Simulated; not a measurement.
# InAs (F-43m): lattice stability ahead of a resistivity run, part 2 of 3

The plan: relax InAs (F-43m), check its phonons, and, if the lattice is stable, compute its Eliashberg function and ρ(T).

DFT PBE, scalar-relativistic, plane waves, PAW.

So far. Step 2 (Relaxation): The largest force is now zero by symmetry and the largest stress component 0.0023 GPa, small enough for phonons.

## 3. Lattice stability: q 2×2×2, k 4×4×4

Before any scattering is computed, the phonons show whether the structure is a minimum.

input.yaml

```yaml
crystal:
  lattice:
    - [0.0, 3.093407349, 3.093407349]
    - [3.093407349, 0.0, 3.093407349]
    - [3.093407349, 3.093407349, 0.0]
  atoms:
    - { symbol: In, position: [0.0, 0.0, 0.0] }
    - { symbol: As, position: [0.25, 0.25, 0.25] }
kpoints:
  mp_grid: { grid: [4, 4, 4] }
hamiltonian:
  xc: pbe
scf:
  occupations: { method: methfessel_paxton, width: 0.2 }
output:
  eigenvalues: true
phonons:
  method: dfpt
  qmesh: [2, 2, 2]
  temperatures: { t_max: 1000, t_step: 50 }
  qpath:
    path:
      - [[0.0, 0.0, 0.0], [-0.5, -0.5, 0.0], [-0.375, -0.375, 0.25]]
      - [[-0.375, 0.0, 0.375], [0.0, 0.0, 0.0], [0.0, 0.0, 0.5], [-0.5, -0.25, 0.25], [-0.5, -0.5, 0.0]]
    npoints: 10
```

Launch:

```
$ dft run input.yaml --threads 4 --pin off --max-ram 10240MiB --backend cpu --events-out ev --progress --plain --runs-dir out
```

Numbers of over 12 decimals in the logs are rounded to 6 here.

What it wrote:

```text
Warning: phonons: the dynamical matrix that this run interpolates holds no multipole term above the dipole-dipole one, and a site of this crystal is no centre of inversion, so its interpolated transverse optical and acoustic branches and sound speeds can stay off near Gamma, and the density of states and the thermodynamics with them. What a run solves at a wave vector of phonons.qpoints, Gamma apart, where the deck admits one, is free of this, and under fd what a larger phonons.supercell samples
[...]
Crystal: 2 atoms, lattice volume = 59.203 Å³
Basis set: ecut = 420 eV, 1139 PW (Γ), exchange–correlation on 60×60×60 points (8 copies of the dense FFT grid, shifted against one another)
Bands: 18, of which v1, the nominal top of the filled ones, is band 14 counted from 1 (13 counted from 0)
Symmetry: 24 space group operations
k-points: 8 of 64 (time reversal used)
[...]
SCF iter   1: F=—  HF=-10454.347430 eV  |F-HF|=—  |Δ(HF+E_count)|=         —  Δρ=1.22e-3  dr2=1.64e-3  ethr=1.77e-3  ⟨swp⟩=5.1  Hψ=658  notcnv=0
[...]
SCF iter   9: F=-10454.345925 eV  HF=-10454.345925 eV  |F-HF|=5.46e-12  |Δ(HF+E_count)|=  3.64e-12  S|Δr|=    0.00e0  Δρ=7.45e-8  dr2=2.02e-12  ethr=1.00e-12  ⟨swp⟩=5.0  Hψ=553  notcnv=0
SCF 1 converged in 9 iterations: F = -10454.345925 eV  dr2 = 2.02e-12
[...]
SCF iter   1: F=—  HF=-10454.345927 eV  |F-HF|=—  |Δ(HF+E_count)|=         —  Δρ=1.67e-6  dr2=6.84e-10  ethr=3.64e-7  ⟨swp⟩=2.2  Hψ=993  notcnv=0
eigensolver tolerance schedule: the retry pair's looser diagonalisation over-reported the residual by 149032.76 of it (diagonalisation noise at an unbounded share of the residual, at the tolerance the schedule requests for it); recorded, not acted on — ethr = c·dr2/N_el stays at c = 1.0e-1
[...]
SCF iter   2: F=—  HF=-10454.345925 eV  |F-HF|=—  |Δ(HF+E_count)|=   1.89e-6  S|Δr|=    0.00e0  Δρ=1.26e-6  dr2=4.92e-10  ethr=2.44e-12  ⟨swp⟩=3.2  Hψ=370  notcnv=0
[...]
SCF iter   6: F=-10454.345925 eV  HF=-10454.345925 eV  |F-HF|=3.64e-12  |Δ(HF+E_count)|=  7.28e-12  S|Δr|=    0.00e0  Δρ=1.12e-7  dr2=3.10e-12  ethr=1.00e-12  ⟨swp⟩=1.2  Hψ=323  notcnv=0
SCF 2 converged in 6 iterations: F = -10454.345925 eV  dr2 = 3.10e-12
k-points: 18 of 64 (irreducible under 4 space group operations, time reversal used)
[...]
SCF iter   4: F=-10454.343598 eV  HF=-10454.343598 eV  |F-HF|=1.82e-11  |Δ(HF+E_count)|=  5.09e-11  Δρ=1.24e-7  dr2=1.44e-11  ethr=1.00e-12  ⟨swp⟩=4.3  Hψ=1044  notcnv=0
WARN: a fill by count may have filled part of one level: at k-index 0 the highest filled band, 7.003239 eV, and the lowest empty band, 7.003239 eV, stand 3.553e-15 eV apart, within the solve's uncertainty, 1.000e-5 eV. If they are one level, whatever splits it, however little, can move the result. A smearing (`scf.occupations.method` with a `width`) well over the split that the run's distortions make, where the deck  [...]
SCF 3 converged in 4 iterations: F = -10454.343598 eV  dr2 = 1.44e-11
NSCF: frozen V_eff on 8 k-points
phonons: the run's symmetry doesn't show that the Born effective charges vanish, and it interpolates frequencies without the dipole-dipole term. In a polar insulator or semiconductor they then lack LO-TO splitting, and the branches near Gamma, sound speeds, density of states, thermodynamics and thermal conductivity can be off. Where the input admits it, phonons.dielectric: true or phonons.non_analytic_term supplies t [...]
[...]
DFPT response loops at q = (0, 0, 0) (fractional): preconditioner auto → Kerker (q_TF=auto, 2.408 Å⁻¹) (partly filled bands, converged f_vac=0.122); β = 1.00, the filter's whole step (`scf.mixing.beta` (0.50) is not read by the response loops under this deck's `scf.mixing.preconditioner`; to damp them name `kerker` or `kerker_dos`, under which they read `scf.mixing.beta`, and type it under 1.00, their step now; both keys bind the ground state too); Broyden in place of MSR1
[...]
SCF converged after 9 iterations
Stability not checked: this state was not tested for a lower state beside it, because cold or Methfessel-Paxton smearing, or corrected tetrahedra, fill the levels in a way that the test cannot read (fill_not_monotonic; see scf.lower_state_search)
Free energy (F): -10454.345925 eV
[...]
Internal energy: -10454.343680 eV  (E = F + TS)
E sigma→0 (E₀):  -10454.345364 eV
Entropy (-TS):   -0.002245 eV (-1.123 meV/atom)
Fermi energy:    7.043073 eV
Step filling:    the computed levels leave a gap of 0.0000 eV = 0.0 smearing widths at the electron count; against every level under it full and every level over it empty, smearing changes F+E_penalty+E_count by -2.328 meV and its σ→0 estimate by -1.766 meV
[...]
--- Band table (eV; the first three rows and the last of 8) ---
  k-point 0: bands = [... 10 lower, -4.4386, 6.4446, 7.0032, 7.0032, 7.0032, 10.8553, 10.8553, 10.8553]
  k-point 1: bands = [... 10 lower, -3.9087, 3.4079, 6.4885, 6.4885, 8.0633, 11.5263, 11.5263, 11.9472]
  k-point 2: bands = [... 10 lower, -3.1686, 1.5565, 6.1074, 6.1074, 7.8000, 11.6185, 11.6185, 13.7449]
  k-point 7: bands = [... 10 lower, -2.6600, 1.5562, 4.3219, 4.4118, 10.9111, 11.2594, 11.7924, 13.0464]
--- Phonons (Γ-DFPT): 2 representative perturbations + reference (Σ response iterations 6) ---
  ASR residual: 5.335e-5 → 0.000e0 eV/Å²; symmetrization residual: 5.767e-6 eV/Å²
  ASR residual per site (eV/Å²): 5.33e-5 3.10e-6
  Γ frequencies (cm⁻¹): 0.00 0.00 0.00 189.00 189.00 189.00
--- Phonons (arbitrary-q DFPT): 3 irreducible q on the 2×2×2 mesh ---
  q = [0.0000, 0.0000, 0.0000] (star 1, of the zone-centre solve; hermiticity 1.94e-6, symmetrization 5.40e-12): -0.00 -0.00 0.00 189.00 189.00 189.00
  q = [0.0000, 0.0000, -0.5000] (star 4, 2 solved perturbations on 24 of 64 k-point pairs; hermiticity 1.83e-6, symmetrization 4.38e-12): 41.14 41.14 139.07 190.11 195.21 195.21
  q = [0.0000, -0.5000, -0.5000] (star 3, 4 solved perturbations in 62 linear systems a pass and spin channel, the states on 18 of 64 k-point pairs; hermiticity 1.71e-6, symmetrization 9.11e-13): 51.90 51.90 157.59 182.61 195.63 195.63
  sum rule: each row above includes the acoustic sum rule's correction from the zone centre's row sums; it moved no ω² by more than (0.36 cm⁻¹)²
  mesh force constants: q→R imaginary residual 1.61e-17; ASR residual 5.335e-5 → 0.000e0 eV/Å²; symmetrization residual 5.329e-15 eV/Å²
  interpolated dispersion: 62 rows × 6 modes
  density of states and harmonic sums: on the 18×18×18 q-mesh, interpolated from the force constants of a 2×2×2 supercell (no non-analytic term)
  largest difference from the sums on the solved wave vectors: F 7.44e-2 eV, S 1.07e-4 and C_V 3.23e-5 eV/K
  zero-point energy: 0.050058 eV/cell   skipped modes (ω ≤ 0): 3   left out of the sums: 8.57e-5 of the cell's modes: C_V's classical limit lies that fraction below 3 k_B per atom; for a crystal, a wire or a layer, F and S can be off by more, and a phonons.interpolated_qmesh denser along its periods is the remedy for the sampling
```

Elapsed: 6.1 s, on 4 threads of Arm Neoverse V2, shared host; peak memory 0.51 GiB.

Numbers from this step:

* zero point energy: 0.05006 eV/cell
* share of imaginary modes in the plain interpolation between solved wavevectors: 0
* highest frequency, solved or plainly interpolated: 203.6 cm⁻¹
* Debye temperature (second moment): 277 K

Solved on the 2×2×2 mesh alone; all other wavevectors are interpolated. Phonon branches along the path, in cm⁻¹:

| point | branch 1 | branch 2 | branch 3 | branch 4 | branch 5 | branch 6 |
| --- | --- | --- | --- | --- | --- | --- |
| Γ | 0 | 0 | 0 | 189 | 189 | 189 |
| X | 52 | 52 | 158 | 183 | 196 | 196 |
| U | 50 | 83 | 142 | 178 | 196 | 203 |
| jump to K | 50 | 83 | 142 | 178 | 196 | 203 |
| Γ | 0 | 0 | 0 | 189 | 189 | 189 |
| L | 41 | 41 | 139 | 190 | 195 | 195 |
| W | 62 | 85 | 138 | 175 | 200 | 200 |
| X | 52 | 52 | 158 | 183 | 196 | 196 |

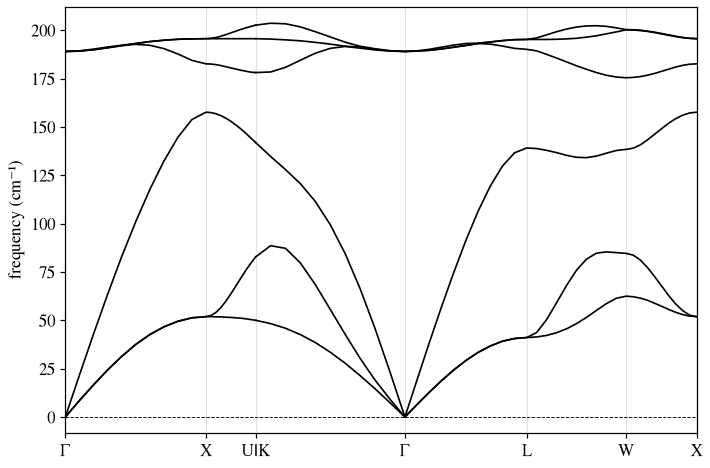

Phonon branches along the path.

Lowest modes at the softest wavevector of the mesh. The modes at q = (0.500, 0.000, 0.000) (shares of kinetic energy by element, %):

| mode | frequency (cm⁻¹) | In % | As % |
| --- | --- | --- | --- |
| 1 | 41.1 | 64 | 36 |
| 2 | 41.1 | 64 | 36 |
| 3 | 139.1 | 88 | 12 |
| 4 | 190.1 | 12 | 88 |
| 5 | 195.2 | 36 | 64 |
| 6 | 195.2 | 36 | 64 |

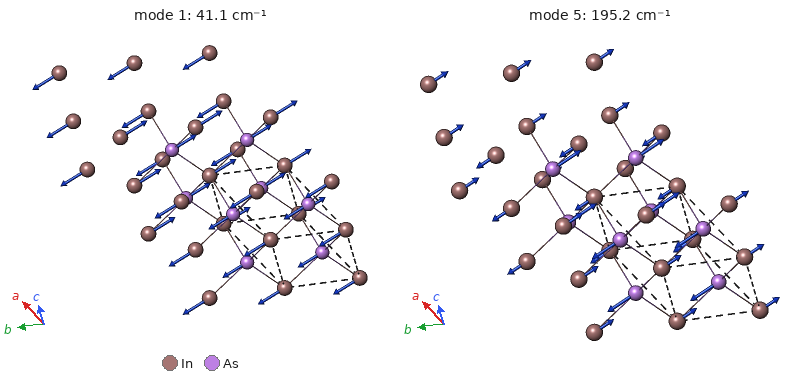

Displacement patterns of modes 1 and 5 at q = (0.500, 0.000, 0.000); arrows are exaggerated. Bonds to atoms that aren't drawn are left out. 2×2×2 cells are drawn. The axes are those of the cell as run, not the conventional ones. Some periodic images of atoms are drawn too.

The modes has structure finer than the step of the table below, so its rows give means over 20 cm⁻¹, whole bins alone (the curve runs from -10 to 220 cm⁻¹). Peaks (cm⁻¹: height): As 46.3: 0.0225, 195.2: 0.152; In 46.3: 0.0442, 134.5: 0.0425, 195.2: 0.0765.

Phonopy on the run's constants, 15x15x15 mesh, Gaussian sigma 2.0 cm⁻¹. Modes against wavenumber; means over each step; values in 1/cm⁻¹/cell:

| wavenumber (cm⁻¹) | As | In |
| --- | --- | --- |
| 0 | 1.1e-4 | 1.7e-4 |
| 20 | 0.00253 | 0.00412 |
| 40 | 0.0148 | 0.0279 |
| 60 | 0.0106 | 0.0226 |
| 80 | 0.00704 | 0.0144 |
| 100 | 0.00187 | 0.00408 |
| 120 | 0.00328 | 0.0113 |
| 140 | 0.00273 | 0.0210 |
| 160 | 7.5e-5 | 0.00126 |
| 180 | 0.0342 | 0.00743 |
| 200 | 0.0728 | 0.0356 |

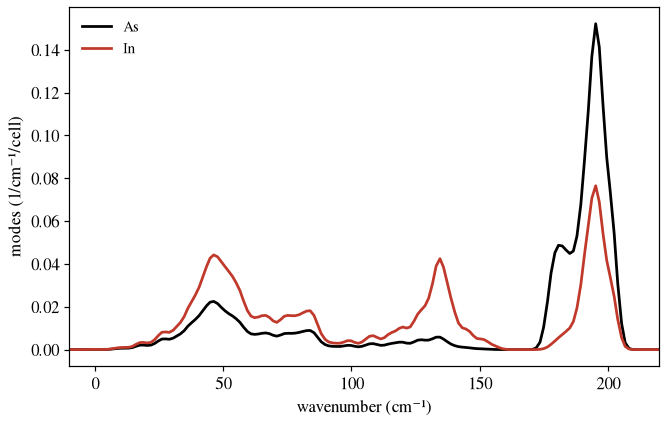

Modes, plotted against wavenumber.

No LO-TO term; unit eigenvectors of the mass-weighted matrix. Modes at Γ, with each element's share of the kinetic energy:

| mode | frequency (cm⁻¹) | symmetry | In % | As % |
| --- | --- | --- | --- | --- |
| 1 | 0.0 | T2 | 61 | 39 |
| 2 | 0.0 | T2 | 61 | 39 |
| 3 | 0.0 | T2 | 61 | 39 |
| 4 | 189.0 | T2 | 39 | 61 |
| 5 | 189.0 | T2 | 39 | 61 |
| 6 | 189.0 | T2 | 39 | 61 |

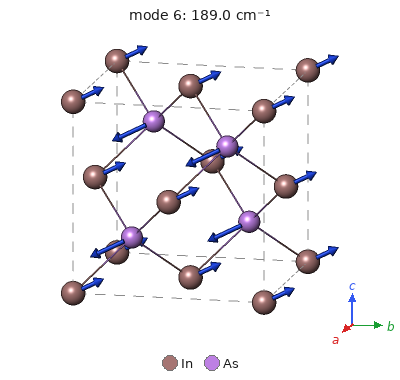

Displacement patterns of mode 6 at Γ; arrows are exaggerated. Bonds to atoms that aren't drawn are left out. Some periodic images of atoms are drawn too.

Among the solved wavevectors the lowest mode, translations apart, is 41.1 cm⁻¹, so these are real on this k mesh.

## 4. Resistivity: q 2×2×2, k 4×4×4, scattering 8×8×8

The cheapest meshes give a first estimate and the cost of a run.

Changes to input.yaml since step 3:

```diff
@@ -25 +25,6 @@
     npoints: 10
+  electrical_resistivity:
+    mesh: [8, 8, 8]
+    temperatures: [20.0, 50.0, 77.0, 100.0, 150.0, 200.0, 300.0, 400.0, 600.0, 800.0]
+  superconductivity: { mesh: [8, 8, 8], eliashberg_equations: false }
+  electron_occupations: "off"
```

What it wrote:

```text
[the first part of the log is left out]
  E_local      = -3367.778190  (includes V_loc(G=0)·N_el)
  E_nonlocal   = -303.311824
  E_hartree    = 1621.913065
  E_xc         = -293.897490
  E_vxc        = -177.752166  (∫ρ·V_xc dr)
  E_paw        = -5990.785435  (= ΣΔE_a)
  E_vpaw       = -72.425419  (= ΣTr[D̂ρ^β])
  E_aug_tail   = 0.000034  (compensation charges beyond the density's cutoff)
  E_ewald      = -2466.179776
  E_smearing   = -0.002245  (= −TS)
  E_closure    = -0.000000  (closes the sum)
  Σ components = -10454.345925   (vs F -10454.345925, Δ=0.00e0)
--- Band table (eV; the first three rows and the last of 8) ---
  k-point 0: bands = ["-27.8492", "-27.8492", "-27.8492", "-27.8432", "-27.8432", "-7.2981", "-7.2981", "-7.2981", "-7.2000", "-7.2000", "-4.4386", "6.4446", "7.0032", "7.0032", "7.0032", "10.8553", "10.8553", "10.8553"]
  k-point 1: bands = ["-27.8492", "-27.8491", "-27.8491", "-27.8431", "-27.8431", "-7.3455", "-7.2836", "-7.2836", "-7.1990", "-7.1990", "-3.9087", "3.4079", "6.4885", "6.4885", "8.0633", "11.5263", "11.5263", "11.9472"]
  k-point 2: bands = ["-27.8492", "-27.8490", "-27.8490", "-27.8431", "-27.8431", "-7.3894", "-7.2734", "-7.2734", "-7.1936", "-7.1936", "-3.1686", "1.5565", "6.1074", "6.1074", "7.8000", "11.6185", "11.6185", "13.7449"]
  k-point 7: bands = ["-27.8492", "-27.8491", "-27.8488", "-27.8431", "-27.8429", "-7.4189", "-7.2592", "-7.2397", "-7.2115", "-7.1933", "-2.6600", "1.5562", "4.3219", "4.4118", "10.9111", "11.2594", "11.7924", "13.0464"]
--- Phonons (Γ-DFPT): 2 representative perturbations + reference (Σ response iterations 8) ---
  ASR residual: 2.051e-5 → 0.000e0 eV/Å²; symmetrization residual: 5.527e-7 eV/Å²
  ASR residual per site (eV/Å²): 1.96e-5 2.05e-5
  Γ frequencies (cm⁻¹): 0.00 0.00 0.00 189.00 189.00 189.00
--- Phonons (arbitrary-q DFPT): 3 irreducible q on the 2×2×2 mesh ---
  q = [0.0000, 0.0000, 0.0000] (star 1, of the zone-centre solve; hermiticity 1.86e-7, symmetrization 5.40e-12): -0.00 0.00 0.00 189.00 189.00 189.00
  q = [0.0000, 0.0000, -0.5000] (star 4, 2 solved perturbations on 24 of 64 k-point pairs; hermiticity 8.53e-8, symmetrization 4.38e-12): 41.14 41.14 139.07 190.11 195.21 195.21
  q = [0.0000, -0.5000, -0.5000] (star 3, 4 solved perturbations in 62 linear systems a pass and spin channel, the states on 18 of 64 k-point pairs; hermiticity 1.28e-7, symmetrization 9.54e-13): 51.90 51.90 157.59 182.61 195.63 195.63
  sum rule: each row above includes the acoustic sum rule's correction from the zone centre's row sums; it moved no ω² by more than (0.27 cm⁻¹)²
  mesh force constants: q→R imaginary residual 1.61e-17; ASR residual 2.051e-5 → 0.000e0 eV/Å²; symmetrization residual 5.329e-15 eV/Å²
  interpolated dispersion: 62 rows × 6 modes
  density of states and harmonic sums: on the 18×18×18 q-mesh, interpolated from the force constants of a 2×2×2 supercell (no non-analytic term)
  largest difference from the sums on the solved wave vectors: F 7.44e-2 eV, S 1.07e-4 and C_V 3.23e-5 eV/K
  zero-point energy: 0.050058 eV/cell   skipped modes (ω ≤ 0): 3   left out of the sums: 8.57e-5 of the cell's modes: C_V's classical limit lies that fraction below 3 k_B per atom; for a crystal, a wire or a layer, F and S can be off by more, and a phonons.interpolated_qmesh denser along its periods is the remedy for the sampling
Error: electrical resistivity: no band crosses the Fermi level on the mesh, and what is asked for on it is of metals alone: remove phonons.electrical_resistivity and phonons.superconductivity, or, if the crystal is a metal, choose a denser mesh (phonons.electrical_resistivity.mesh and phonons.superconductivity.mesh)
The harmonic force constants that this run solved are whole in <dir>
```

Wall time 8.1 s (4 threads); peak memory 0.51 GiB.

The run ended with an error.

The program's message: “electrical resistivity: no band crosses the Fermi level on the mesh, and what is asked for on it is of metals alone: remove phonons.electrical_resistivity and phonons.superconductivity, or, if the cry …”

No band crosses the Fermi level on this mesh, so there is nothing to scatter: at this level the crystal is a semimetal or has a gap.

## 5. Electron–phonon run: q 2×2×2, k 6×6×6, scattering 12×12×12

The next rung changes the k mesh of the density and its response; the scattering mesh, which samples the Fermi surface.

Changes to input.yaml since step 4:

```diff
@@ -9,3 +9,3 @@
 kpoints:
-  mp_grid: { grid: [4, 4, 4] }
+  mp_grid: { grid: [6, 6, 6] }
 hamiltonian:
@@ -26,5 +26,4 @@
   electrical_resistivity:
-    mesh: [8, 8, 8]
+    mesh: [12, 12, 12]
     temperatures: [20.0, 50.0, 77.0, 100.0, 150.0, 200.0, 300.0, 400.0, 600.0, 800.0]
-  superconductivity: { mesh: [8, 8, 8], eliashberg_equations: false }
-  electron_occupations: "off"
+  superconductivity: { mesh: [12, 12, 12] }
```

What it wrote:

```text
[the first part of the log is left out]
  E_local      = -3366.566230  (includes V_loc(G=0)·N_el)
  E_nonlocal   = -303.365658
  E_hartree    = 1620.823764
  E_xc         = -293.863333
  E_vxc        = -177.699723  (∫ρ·V_xc dr)
  E_paw        = -5990.646080  (= ΣΔE_a)
  E_vpaw       = -72.204146  (= ΣTr[D̂ρ^β])
  E_aug_tail   = 0.000034  (compensation charges beyond the density's cutoff)
  E_ewald      = -2466.179776
  E_smearing   = 0.001437  (= −TS)
  E_closure    = -0.000000  (closes the sum)
  Σ components = -10454.451997   (vs F -10454.451997, Δ=0.00e0)
--- Band table (eV; the first three rows and the last of 16) ---
  k-point 0: bands = ["-27.9242", "-27.9242", "-27.9242", "-27.9182", "-27.9182", "-7.3004", "-7.3004", "-7.3004", "-7.2011", "-7.2011", "-4.4732", "6.4225", "6.9697", "6.9697", "6.9697", "10.8461", "10.8461", "10.8461"]
  k-point 1: bands = ["-27.9242", "-27.9242", "-27.9242", "-27.9182", "-27.9182", "-7.3252", "-7.2928", "-7.2928", "-7.2010", "-7.2010", "-4.2250", "4.4676", "6.6902", "6.6902", "8.0143", "11.1618", "11.2547", "11.2547"]
  k-point 2: bands = ["-27.9243", "-27.9241", "-27.9241", "-27.9181", "-27.9181", "-7.3715", "-7.2801", "-7.2801", "-7.1980", "-7.1980", "-3.6147", "2.4504", "6.2569", "6.2569", "7.9261", "11.6226", "11.6226", "12.8744"]
  k-point 15: bands = ["-27.9244", "-27.9240", "-27.9238", "-27.9182", "-27.9179", "-7.4287", "-7.2547", "-7.2410", "-7.2175", "-7.1906", "-2.7104", "1.5085", "4.4277", "4.4939", "10.0627", "10.2490", "13.1775", "13.7733"]
--- Phonons (Γ-DFPT): 2 representative perturbations + reference (Σ response iterations 8) ---
  ASR residual: 5.495e-5 → 0.000e0 eV/Å²; symmetrization residual: 4.733e-7 eV/Å²
  ASR residual per site (eV/Å²): 3.88e-6 5.50e-5
  Γ frequencies (cm⁻¹): 0.00 0.00 0.00 197.21 197.21 197.21
--- Phonons (arbitrary-q DFPT): 3 irreducible q on the 2×2×2 mesh ---
  q = [0.0000, 0.0000, 0.0000] (star 1, of the zone-centre solve; hermiticity 1.46e-7, symmetrization 1.97e-12): -0.00 -0.00 0.00 197.21 197.21 197.21
  q = [0.0000, 0.0000, -0.5000] (star 4, 2 solved perturbations on 68 of 216 k-point pairs; hermiticity 9.96e-8, symmetrization 1.02e-12): 41.96 41.96 142.63 190.66 197.88 197.88
  q = [0.0000, -0.5000, -0.5000] (star 3, 4 solved perturbations in 152 linear systems a pass and spin channel, the states on 46 of 216 k-point pairs; hermiticity 1.44e-7, symmetrization 1.25e-12): 50.45 50.45 158.31 183.54 198.01 198.01
  sum rule: each row above includes the acoustic sum rule's correction from the zone centre's row sums; it moved no ω² by more than (0.45 cm⁻¹)²
  mesh force constants: q→R imaginary residual 1.60e-17; ASR residual 5.495e-5 → 0.000e0 eV/Å²; symmetrization residual 5.329e-15 eV/Å²
  interpolated dispersion: 62 rows × 6 modes
  density of states and harmonic sums: on the 18×18×18 q-mesh, interpolated from the force constants of a 2×2×2 supercell (no non-analytic term)
  largest difference from the sums on the solved wave vectors: F 7.43e-2 eV, S 1.07e-4 and C_V 3.23e-5 eV/K
  zero-point energy: 0.050679 eV/cell   skipped modes (ω ≤ 0): 3   left out of the sums: 8.57e-5 of the cell's modes: C_V's classical limit lies that fraction below 3 k_B per atom; for a crystal, a wire or a layer, F and S can be off by more, and a phonons.interpolated_qmesh denser along its periods is the remedy for the sampling
Error: electrical resistivity: no band crosses the Fermi level on the mesh, and what is asked for on it is of metals alone: remove phonons.electrical_resistivity and phonons.superconductivity, or, if the crystal is a metal, choose a denser mesh (phonons.electrical_resistivity.mesh and phonons.superconductivity.mesh)
The harmonic force constants that this run solved are whole in <dir>
```

Elapsed: 24 s, on 4 threads; peak memory 0.91 GiB.

The run ended with an error.

The program's message: “electrical resistivity: no band crosses the Fermi level on the mesh, and what is asked for on it is of metals alone: remove phonons.electrical_resistivity and phonons.superconductivity, or, if the cry …”

No band crosses the Fermi level on this mesh, so there is nothing to scatter: at this level the crystal is a semimetal or has a gap.

(Continued in part 3 of 3.)

[Logs are printed without paths, hosts, clocks, repeated set-up lines and the standing remarks that a program may print on its own settings, such as how far it seeks lower states.]

[Hosts, paths, dates, database ids (printed as entryN), source tags and the programs' standing remarks are cut or masked in the printed files.]
